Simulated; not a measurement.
# ScAl₃: what Al Kα photoemission sees of the valence band

ScAl₃ in the cubic space group Pm3̄m; a = 4.088 Å. A PBE calculation by the program (a plane-wave cutoff of 420 eV and 10 × 10 × 10 k-points); the density of states was taken on 14 × 14 × 14 k-points. Each shell's density of states is weighted with its atomic cross section and its angular factor (unpolarised light, analyser at 45°) and broadened (Gaussian of 0.1 eV, Lorentzian of 0.2 eV).

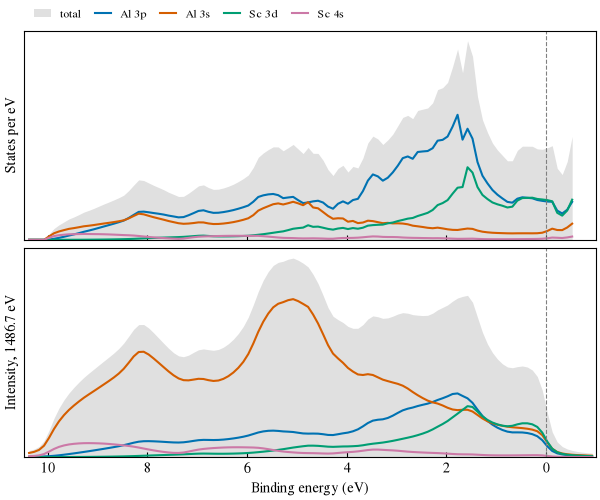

Of the filled states in the plot 22 % are Al 3s, but they give 62 % of the intensity that these states yield at 1486.7 eV, since their cross section per electron is the larger one. In the plot the spectrum peaks at 1.6 eV (a mix, Al 3p first with 36 %), 5.1 eV (Al 3s, 79 %) and 8.1 eV (Al 3s, 79 %). Another strong line lies outside the plot: Sc 3p at 27.7 eV.

Measured spectra hold satellites and a background too, and their peaks are shifted by self-energy effects.

Run time: 6.3 s on 2 threads of Arm Neoverse V2, shared host (SCF, bands and DOS, PBE, ScAl3, 4 atoms, k-mesh 10×10×10, cutoff 420 eV, dense mesh 14×14×14).
